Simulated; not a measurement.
**C3H12BN3: single points with varied inputs**

Aim: run C3H12BN3 under a spread of inputs, and see what each costs and gives.

Program: an electronic-structure code, Gaussian basis. Level of theory: the settings change from run to run. These are calculated values, not measurements.

## (1) The geometry

The geometry comes from an earlier relaxation with PBE0-D4 in a triple-zeta def2 set; it is a stationary point, not always the lowest conformer.

SMILES `CNB(NC)NC`, 19 atoms, charge 0, spin multiplicity 1.

Atoms are counted from 1 here; the program's logs count them from 0.

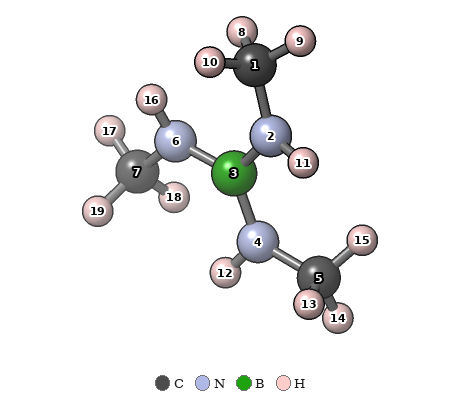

The structure; carbon dark grey, nitrogen light blue, boron green, hydrogen pink; atoms are numbered from 1 in the order of the file.

## (2) wB97X-V/pcseg-2

Set apart from the defaults: charge -1, multiplicity 2, coordinates scaled by 1.12.

in.yaml

```yaml
crystal:
  periodic: [false, false, false]
  atoms:
    - {symbol: C, position_ang: [-1.407514, 2.451240, -0.345297]}
    - {symbol: N, position_ang: [-0.289909, 1.371489, -0.767149]}
    - {symbol: B, position_ang: [0.027862, 0.019346, 0.025692]}
    - {symbol: N, position_ang: [1.099444, -1.015472, -0.556303]}
    - {symbol: C, position_ang: [1.899836, -0.838003, -1.942210]}
    - {symbol: N, position_ang: [-0.768271, -0.325367, 1.369259]}
    - {symbol: C, position_ang: [-0.615443, -1.688868, 2.212099]}
    - {symbol: H, position_ang: [-2.417913, 1.880609, 0.046970]}
    - {symbol: H, position_ang: [-1.738101, 3.134589, -1.305656]}
    - {symbol: H, position_ang: [-1.042740, 3.220620, 0.545455]}
    - {symbol: H, position_ang: [0.438274, 1.730837, -1.544893]}
    - {symbol: H, position_ang: [1.505835, -1.816709, 0.119817]}
    - {symbol: H, position_ang: [2.873265, -0.086903, -1.860258]}
    - {symbol: H, position_ang: [2.304922, -1.917605, -2.353161]}
    - {symbol: H, position_ang: [1.154926, -0.388539, -2.804458]}
    - {symbol: H, position_ang: [-1.312071, 0.498938, 1.906912]}
    - {symbol: H, position_ang: [-1.602218, -1.883027, 2.910045]}
    - {symbol: H, position_ang: [-0.525772, -2.645852, 1.452796]}
    - {symbol: H, position_ang: [0.368662, -1.706136, 2.953507]}
basis:
  gaussian: {orbitals: pcseg-2}
total_charge: -1
magnetization: {spin_polarized: true, initial_magnetization: 1}
hamiltonian: {xc: {name: wB97X-V}}
output: {forces: true}
```

Command:

```
$ dft run in.yaml --threads 2 --pin off --events-out ev --progress --plain --max-ram 32768MiB --backend cuda --devices 0, --max-vram 18GiB
```

Log:

```text
Functional definition: wB97X-V
  name "wB97X-V"
  cite "Mardirossian & Head-Gordon, Phys. Chem. Chem. Phys. 16, 9904 (2014) doi:10.1039/C3CP54374A"
  cite "Becke, J. Chem. Phys. 107, 8554 (1997) doi:10.1063/1.475007"
  cite "Vydrov & Van Voorhis, J. Chem. Phys. 133, 244103 (2010) doi:10.1063/1.3521275"
  parameter omega = 0.3/bohr
  parameter cx = 0.167
  parameter cx1 = 0.603
  parameter cx2 = 1.194
  parameter css0 = 0.556
  parameter css1 = -0.257
  parameter cos0 = 1.219
  parameter cos1 = -1.850
  parameter b = 6.0
  parameter c = 0.01
  exchange = spin_sum(e_x_unif_sr(omega)*poly(b97_u_x, 1 - cx, cx1, cx2)) + cx*exact_x_sr(omega) + exact_x_lr(omega)
  correlation = spin_sum(e_c_pw_same_spin*poly(b97_u_same, css0, css1))
      + integral(e_c_pw_opposite_spin*poly(b97_u_opposite, cos0, cos1)) + vv10(b, c)
1738 factors; their error is unknown
503 factors; integrals over basis functions are off by at most 7.0e-6 eV
mean field evaluation 1: about -8443.7866 eV, gradient 3.3e1 eV
mean field evaluation 2: about -8444.5826 eV, gradient 3.3e1 eV
mean field evaluation 4: about -8449.2263 eV, gradient 1.8e0 eV
mean field evaluation 8: about -8449.3467 eV, gradient 1.9e-1 eV
mean field evaluation 16: about -8449.2778 eV, gradient 4.8e-3 eV
mean field evaluation 32: about -8449.3124 eV, gradient 3.1e-5 eV
mean field evaluation 64: about -8449.3123 eV, gradient 3.6e-2 eV
mean field evaluation 96: about -8448.6504 eV, gradient 3.5e0 eV
mean field -8449.31244778 eV, -310.5065053064 hartree, gradient 5.0e-6 eV, S^2 0.750845; 12 other end points of the search recorded, 0 dependent functions left out
the calculation of the forces begins
reference -8449.31244860 eV, -310.5065053362 hartree; 29, 28 occupied and 349, 350 virtual orbitals, 1738 factors
Total energy: -8449.31244860 eV, -310.5065053362 hartree
Atom 0 at    -1.407514     2.451240    -0.345297 Å, force    -0.117289    -0.049880     0.010980 eV/Å
Atom 1 at    -0.289909     1.371489    -0.767149 Å, force     0.860852    -0.460940     0.225852 eV/Å
Atom 2 at     0.027862     0.019346     0.025692 Å, force    -0.514590     0.492515     0.456977 eV/Å
Atom 3 at     1.099444    -1.015472    -0.556303 Å, force     0.570327     0.046977     0.112300 eV/Å
Atom 4 at     1.899836    -0.838003    -1.942210 Å, force    -0.231140    -0.021891     0.143414 eV/Å
Atom 5 at    -0.768271    -0.325367     1.369259 Å, force     1.114309    -0.337168    -0.485471 eV/Å
Atom 6 at    -0.615443    -1.688868     2.212099 Å, force     0.050299     0.008485    -0.364328 eV/Å
Atom 7 at    -2.417913     1.880609     0.046970 Å, force     2.542447     1.189079    -0.792875 eV/Å
Atom 8 at    -1.738101     3.134589    -1.305656 Å, force     0.983004    -1.667486     1.934960 eV/Å
Atom 9 at    -1.042740     3.220620     0.545455 Å, force    -0.722723    -2.036528    -2.019958 eV/Å
Atom 10 at     0.438274     1.730837    -1.544893 Å, force    -2.501093    -1.134838     2.781434 eV/Å
Atom 11 at     1.505835    -1.816709     0.119817 Å, force    -1.330701     2.886667    -2.362426 eV/Å
Atom 12 at     2.873265    -0.086903    -1.860258 Å, force    -2.519520    -1.887454    -0.078546 eV/Å
Atom 13 at     2.304922    -1.917605    -2.353161 Å, force    -1.096587     2.690057     1.215008 eV/Å
Atom 14 at     1.154926    -0.388539    -2.804458 Å, force     1.801096    -1.129156     2.411620 eV/Å
Atom 15 at    -1.312071     0.498938     1.906912 Å, force     1.366998    -2.115950    -1.272240 eV/Å
Atom 16 at    -1.602218    -1.883027     2.910045 Å, force     2.384721     0.794887    -1.828662 eV/Å
Atom 17 at    -0.525772    -2.645852     1.452796 Å, force    -0.202992     2.546760     1.814455 eV/Å
Atom 18 at     0.368662    -1.706136     2.953507 Å, force    -2.437418     0.185864    -1.902493 eV/Å
Dipole moment:     1.269295    -1.164378    -0.775240 e Å
```

It took 48 s on 1 × H100 (card shared with other runs) with 2 threads of AMD EPYC 7R13, shared host; peak host memory 1.1 GiB.

Largest force 3.960 eV/Å, ⟨S²⟩ 0.751.

## (3) BHLYP/ANO-RCC-VTZP

Set apart from the defaults: atoms shaken by 0.03 Å, density fitting with def2-universal-jkfit, finite nuclei, relativity set to scalar.

in.yaml

```yaml
crystal:
  periodic: [false, false, false]
  atoms:
    - {symbol: C, position_ang: [-1.246314, 2.209982, -0.344934]}
    - {symbol: N, position_ang: [-0.221413, 1.207173, -0.690006]}
    - {symbol: B, position_ang: [0.032316, -0.004932, 0.050800]}
    - {symbol: N, position_ang: [0.955480, -0.931382, -0.479467]}
    - {symbol: C, position_ang: [1.665185, -0.736296, -1.768737]}
    - {symbol: N, position_ang: [-0.690891, -0.296886, 1.233283]}
    - {symbol: C, position_ang: [-0.502136, -1.523181, 1.957829]}
    - {symbol: H, position_ang: [-2.135897, 1.709515, 0.025916]}
    - {symbol: H, position_ang: [-1.548490, 2.796664, -1.150933]}
    - {symbol: H, position_ang: [-0.907394, 2.888478, 0.537904]}
    - {symbol: H, position_ang: [0.369304, 1.564922, -1.354844]}
    - {symbol: H, position_ang: [1.362649, -1.606005, 0.075541]}
    - {symbol: H, position_ang: [2.578565, -0.117786, -1.668606]}
    - {symbol: H, position_ang: [2.082561, -1.687646, -2.112957]}
    - {symbol: H, position_ang: [1.029474, -0.361419, -2.439480]}
    - {symbol: H, position_ang: [-1.181301, 0.404568, 1.691456]}
    - {symbol: H, position_ang: [-1.468284, -1.738220, 2.536170]}
    - {symbol: H, position_ang: [-0.543522, -2.352471, 1.340288]}
    - {symbol: H, position_ang: [0.329663, -1.506998, 2.620005]}
basis:
  gaussian: {orbitals: ANO-RCC-VTZP, fitting: {mean_field: def2-universal-jkfit}, nuclear_model: gaussian}
hamiltonian: {xc: {name: BHLYP}, pseudopotentials: {relativity: scalar}}
output: {forces: true}
```

Launched as before.

Log:

```text
Functional definition: BHLYP
  name "BHLYP"
  cite "Becke, J. Chem. Phys. 98, 1372 (1993) doi:10.1063/1.464304"
  cite "Becke, Phys. Rev. A 38, 3098 (1988) doi:10.1103/PhysRevA.38.3098"
  cite "Lee, Yang & Parr, Phys. Rev. B 37, 785 (1988) doi:10.1103/PhysRevB.37.785"
  parameter a = 0.5
  exchange = (1 - a)*b88_x + a*exact_x
  correlation = lyp_c
747 factors; integrals over basis functions are off by at most 9.0e-1 eV
mean field evaluation 1: about -8445.7039 eV, gradient 7.7e1 eV
mean field evaluation 2: about -8446.9332 eV, gradient 7.2e1 eV
mean field evaluation 4: about -8457.6438 eV, gradient 2.7e0 eV
mean field evaluation 8: about -8457.6592 eV, gradient 8.4e-2 eV
mean field evaluation 16: about -8457.6593 eV, gradient 4.3e-5 eV
mean field -8457.65925622 eV, -310.8132448588 hartree, gradient 4.3e-5 eV, S^2 0.000000; 0 other end points of the search recorded, 0 dependent functions left out
the calculation of the forces begins
reference -8457.65951559 eV, -310.8132543904 hartree; 28, 28 occupied and 350, 350 virtual orbitals, 747 factors
Total energy: -8457.65951559 eV, -310.8132543904 hartree
Relativity: scalar
Atom 0 at    -1.246314     2.209982    -0.344934 Å, force     1.297727    -0.948298     3.223421 eV/Å
Atom 1 at    -0.221413     1.207173    -0.690006 Å, force    -2.317235     0.272896     1.693310 eV/Å
Atom 2 at     0.032316    -0.004932     0.050800 Å, force    -0.275265     0.868190    -0.682903 eV/Å
Atom 3 at     0.955480    -0.931382    -0.479467 Å, force     0.407634     1.081372    -2.182801 eV/Å
Atom 4 at     1.665185    -0.736296    -1.768737 Å, force     2.828820    -1.802033     3.707952 eV/Å
Atom 5 at    -0.690891    -0.296886     1.233283 Å, force     1.013627    -0.942361    -0.860295 eV/Å
Atom 6 at    -0.502136    -1.523181     1.957829 Å, force    -3.340019     1.065973     1.645732 eV/Å
Atom 7 at    -2.135897     1.709515     0.025916 Å, force     0.046566    -0.030130    -0.110478 eV/Å
Atom 8 at    -1.548490     2.796664    -1.150933 Å, force    -0.094907     0.853445    -1.252426 eV/Å
Atom 9 at    -0.907394     2.888478     0.537904 Å, force    -0.527531    -0.913523    -1.678363 eV/Å
Atom 10 at     0.369304     1.564922    -1.354844 Å, force     1.507314     0.296209    -1.339257 eV/Å
Atom 11 at     1.362649    -1.606005     0.075541 Å, force     0.581938    -1.207479     1.010196 eV/Å
Atom 12 at     2.578565    -0.117786    -1.668606 Å, force    -0.756158     0.105912    -0.033310 eV/Å
Atom 13 at     2.082561    -1.687646    -2.112957 Å, force    -0.570522     0.147096    -0.005411 eV/Å
Atom 14 at     1.029474    -0.361419    -2.439480 Å, force    -2.141665     1.380690    -2.576302 eV/Å
Atom 15 at    -1.181301     0.404568     1.691456 Å, force    -0.627664     0.810633     0.662938 eV/Å
Atom 16 at    -1.468284    -1.738220     2.536170 Å, force     1.595280     0.583595    -0.211629 eV/Å
Atom 17 at    -0.543522    -2.352471     1.340288 Å, force     0.801209    -1.350806    -1.437836 eV/Å
Atom 18 at     0.329663    -1.506998     2.620005 Å, force     0.570850    -0.271381     0.427460 eV/Å
Dipole moment:     0.100000     0.030421     0.034507 e Å
```

It took 12 s on 1 × H100 (card shared with other runs) with 2 threads of AMD EPYC 7R13, shared host; peak host memory 1.3 GiB.

Largest force 5.000 eV/Å, dipole 0.53 D.

## (4) LC-wPBE/def2-mTZVP

This run has density fitting with cc-pVTZ-jkfit, a grid of angular degree 23.

in.yaml

```yaml
crystal:
  periodic: [false, false, false]
  atoms:
    - {symbol: C, position_ang: [-1.256709, 2.188607, -0.308301]}
    - {symbol: N, position_ang: [-0.258847, 1.224544, -0.684955]}
    - {symbol: B, position_ang: [0.024877, 0.017273, 0.022939]}
    - {symbol: N, position_ang: [0.981646, -0.906672, -0.496699]}
    - {symbol: C, position_ang: [1.696282, -0.748217, -1.734116]}
    - {symbol: N, position_ang: [-0.685956, -0.290506, 1.222553]}
    - {symbol: C, position_ang: [-0.549503, -1.507918, 1.975089]}
    - {symbol: H, position_ang: [-2.158851, 1.679115, 0.041937]}
    - {symbol: H, position_ang: [-1.551876, 2.798740, -1.165764]}
    - {symbol: H, position_ang: [-0.931018, 2.875553, 0.487013]}
    - {symbol: H, position_ang: [0.391316, 1.545390, -1.379369]}
    - {symbol: H, position_ang: [1.344495, -1.622061, 0.106979]}
    - {symbol: H, position_ang: [2.565415, -0.077592, -1.660945]}
    - {symbol: H, position_ang: [2.057966, -1.712148, -2.101036]}
    - {symbol: H, position_ang: [1.031184, -0.346910, -2.503980]}
    - {symbol: H, position_ang: [-1.171492, 0.445480, 1.702600]}
    - {symbol: H, position_ang: [-1.430552, -1.681274, 2.598255]}
    - {symbol: H, position_ang: [-0.469439, -2.362368, 1.297139]}
    - {symbol: H, position_ang: [0.329162, -1.523336, 2.637060]}
basis:
  gaussian: {orbitals: def2-mTZVP, fitting: {mean_field: cc-pVTZ-jkfit}, final_grid: {core_spheres: 8, valence_spheres: 7, degree: 23}}
hamiltonian: {xc: {name: LC-wPBE}}
output: {forces: true}
```

Command:

```
$ dft run in.yaml --threads 2 --pin off --events-out ev --progress --plain --max-ram 32768MiB --backend cpu
```

Log:

```text
Functional definition: LC-wPBE
  name "LC-wPBE"
  cite "Vydrov & Scuseria, J. Chem. Phys. 125, 234109 (2006) doi:10.1063/1.2409292"
  cite "Heyd & Scuseria, J. Chem. Phys. 120, 7274 (2004) doi:10.1063/1.1668634"
  cite "Ernzerhof & Perdew, J. Chem. Phys. 109, 3313 (1998) doi:10.1063/1.476928"
  cite "Perdew, Burke & Ernzerhof, Phys. Rev. Lett. 77, 3865 (1996) doi:10.1103/PhysRevLett.77.3865"
  parent pbe
  parameter omega = 0.4/bohr
  exchange = pbe_x_sr(omega) + exact_x_lr(omega)
  correlation = pbe_c
913 factors; integrals over basis functions are off by at most 2.0e-1 eV
913 factors; integrals over basis functions are off by at most 1.6e-6 eV
mean field evaluation 1: about -8443.3762 eV, gradient 7.1e1 eV
mean field evaluation 2: about -8447.0605 eV, gradient 5.7e1 eV
mean field evaluation 4: about -8453.0540 eV, gradient 2.0e0 eV
mean field evaluation 8: about -8453.0598 eV, gradient 6.7e-2 eV
mean field evaluation 16: about -8453.0598 eV, gradient 2.0e-5 eV
mean field -8453.05979049 eV, -310.6442176108 hartree, gradient 2.0e-5 eV, S^2 0.000000; 0 other end points of the search recorded, 0 dependent functions left out
the calculation of the forces begins
reference -8453.05979050 eV, -310.6442176110 hartree; 28, 28 occupied and 141, 141 virtual orbitals, 913 factors
Total energy: -8453.05979050 eV, -310.6442176110 hartree
Atom 0 at    -1.256709     2.188607    -0.308301 Å, force    -0.141325     0.128852     0.065389 eV/Å
Atom 1 at    -0.258847     1.224544    -0.684955 Å, force     0.043297    -0.043687     0.052583 eV/Å
Atom 2 at     0.024877     0.017273     0.022939 Å, force    -0.059593    -0.041164    -0.045675 eV/Å
Atom 3 at     0.981646    -0.906672    -0.496699 Å, force    -0.024688     0.061437     0.049752 eV/Å
Atom 4 at     1.696282    -0.748217    -1.734116 Å, force     0.097815     0.037645    -0.175345 eV/Å
Atom 5 at    -0.685956    -0.290506     1.222553 Å, force     0.056511     0.035094    -0.037540 eV/Å
Atom 6 at    -0.549503    -1.507918     1.975089 Å, force     0.036422    -0.172302     0.096395 eV/Å
Atom 7 at    -2.158851     1.679115     0.041937 Å, force     0.048093     0.039014    -0.037983 eV/Å
Atom 8 at    -1.551876     2.798740    -1.165764 Å, force     0.014828    -0.041393     0.041351 eV/Å
Atom 9 at    -0.931018     2.875553     0.487013 Å, force    -0.007696    -0.061634    -0.062940 eV/Å
Atom 10 at     0.391316     1.545390    -1.379369 Å, force     0.049371     0.049143    -0.076038 eV/Å
Atom 11 at     1.344495    -1.622061     0.106979 Å, force     0.048923    -0.081339     0.040766 eV/Å
Atom 12 at     2.565415    -0.077592    -1.660945 Å, force    -0.070534    -0.050820     0.014640 eV/Å
Atom 13 at     2.057966    -1.712148    -2.101036 Å, force    -0.028978     0.048537     0.020930 eV/Å
Atom 14 at     1.031184    -0.346910    -2.503980 Å, force     0.042267    -0.042842     0.040342 eV/Å
Atom 15 at    -1.171492     0.445480     1.702600 Å, force    -0.057787     0.056810     0.064276 eV/Å
Atom 16 at    -1.430552    -1.681274     2.598255 Å, force     0.042401     0.010866    -0.041891 eV/Å
Atom 17 at    -0.469439    -2.362368     1.297139 Å, force    -0.024263     0.048220     0.046802 eV/Å
Atom 18 at     0.329162    -1.523336     2.637060 Å, force    -0.065064     0.019562    -0.055812 eV/Å
Dipole moment:     0.097797     0.063278     0.072294 e Å
```

Wall time 2.9 s (2 threads of AMD EPYC 7R13, shared host); peak memory 0.86 GiB.

Largest force 0.204 eV/Å, dipole 0.66 D.

## (5) wPBEh/cc-pVDZ

Set apart from the defaults: charge +1, multiplicity 2, the search for lower states set to light.

Changes to in.yaml since step 4:

```diff
@@ -23,4 +23,7 @@
 basis:
-  gaussian: {orbitals: def2-mTZVP, fitting: {mean_field: cc-pVTZ-jkfit}, final_grid: {core_spheres: 8, valence_spheres: 7, degree: 23}}
-hamiltonian: {xc: {name: LC-wPBE}}
+  gaussian: {orbitals: cc-pVDZ}
+total_charge: 1
+magnetization: {spin_polarized: true, initial_magnetization: 1}
+hamiltonian: {xc: {name: wPBEh}}
+scf: {lower_state_search: light}
 output: {forces: true}
```

Same command.

Log:

```text
Functional definition: wPBEh
  name "wPBEh"
  cite "Heyd, Scuseria & Ernzerhof, J. Chem. Phys. 118, 8207 (2003) doi:10.1063/1.1564060"
  cite "Krukau, Vydrov, Izmaylov & Scuseria, J. Chem. Phys. 125, 224106 (2006) doi:10.1063/1.2404663"
  cite "Heyd & Scuseria, J. Chem. Phys. 120, 7274 (2004) doi:10.1063/1.1668634"
  cite "Ernzerhof & Perdew, J. Chem. Phys. 109, 3313 (1998) doi:10.1063/1.476928"
  cite "Perdew, Burke & Ernzerhof, Phys. Rev. Lett. 77, 3865 (1996) doi:10.1103/PhysRevLett.77.3865"
  parent pbe
  parameter a = 0.25
  parameter omega = 0.11/bohr
  exchange = wpbe_x - a*pbe_x_sr(omega) + a*exact_x_sr(omega)
  correlation = pbe_c
1444 factors; integrals over basis functions are off by at most 1.0e-3 eV
133 factors; integrals over basis functions are off by at most 2.5e-7 eV
mean field evaluation 1: about -8421.3161 eV, gradient 6.2e1 eV
mean field evaluation 2: about -8408.4817 eV, gradient 7.9e1 eV
mean field evaluation 4: about -8436.9646 eV, gradient 1.9e1 eV
mean field evaluation 8: about -8438.2651 eV, gradient 7.9e0 eV
mean field evaluation 16: about -8439.0322 eV, gradient 7.1e-1 eV
mean field evaluation 32: about -8439.0355 eV, gradient 4.3e-5 eV
mean field evaluation 64: about -8439.0355 eV, gradient 1.9e-6 eV
mean field -8439.03551646 eV, -310.1288350463 hartree, gradient 8.3e-6 eV, S^2 0.760879; 3 other end points of the search recorded, 0 dependent functions left out
the calculation of the forces begins
reference -8439.03556338 eV, -310.1288367706 hartree; 28, 27 occupied and 130, 131 virtual orbitals, 1444 factors
Total energy: -8439.03556338 eV, -310.1288367706 hartree
Atom 0 at    -1.256709     2.188607    -0.308301 Å, force    -0.049613    -0.081921    -0.106396 eV/Å
Atom 1 at    -0.258847     1.224544    -0.684955 Å, force     0.123933    -0.353342     0.051377 eV/Å
Atom 2 at     0.024877     0.017273     0.022939 Å, force    -1.379729     0.990761     0.417803 eV/Å
Atom 3 at     0.981646    -0.906672    -0.496699 Å, force     0.740117     0.652043    -0.705624 eV/Å
Atom 4 at     1.696282    -0.748217    -1.734116 Å, force    -0.363659    -0.346876    -0.372157 eV/Å
Atom 5 at    -0.685956    -0.290506     1.222553 Å, force     0.904033    -0.491493    -0.163868 eV/Å
Atom 6 at    -0.549503    -1.507918     1.975089 Å, force    -0.200407    -0.267472    -0.060209 eV/Å
Atom 7 at    -2.158851     1.679115     0.041937 Å, force    -0.197875    -0.194776     0.147166 eV/Å
Atom 8 at    -1.551876     2.798740    -1.165764 Å, force     0.051571     0.126104    -0.187902 eV/Å
Atom 9 at    -0.931018     2.875553     0.487013 Å, force     0.153452     0.100205     0.175328 eV/Å
Atom 10 at     0.391316     1.545390    -1.379369 Å, force     0.218719     0.191637    -0.369165 eV/Å
Atom 11 at     1.344495    -1.622061     0.106979 Å, force     0.127056    -0.682260     0.406849 eV/Å
Atom 12 at     2.565415    -0.077592    -1.660945 Å, force     0.167929     0.114343     0.316435 eV/Å
Atom 13 at     2.057966    -1.712148    -2.101036 Å, force     0.151589    -0.227288     0.095645 eV/Å
Atom 14 at     1.031184    -0.346910    -2.503980 Å, force    -0.150000     0.184861    -0.029246 eV/Å
Atom 15 at    -1.171492     0.445480     1.702600 Å, force    -0.252674     0.368856     0.178998 eV/Å
Atom 16 at    -1.430552    -1.681274     2.598255 Å, force    -0.154881    -0.026866     0.116679 eV/Å
Atom 17 at    -0.469439    -2.362368     1.297139 Å, force    -0.027364    -0.224477    -0.083123 eV/Å
Atom 18 at     0.329162    -1.523336     2.637060 Å, force     0.137801     0.167961     0.171410 eV/Å
Dipole moment:     0.418255    -0.153458    -0.138382 e Å
```

It took 27 s on 2 threads of AMD EPYC 7R13, shared host; peak memory 0.86 GiB.

Largest force 1.749 eV/Å, ⟨S²⟩ 0.761.

(Continued in part 2 of 2.)
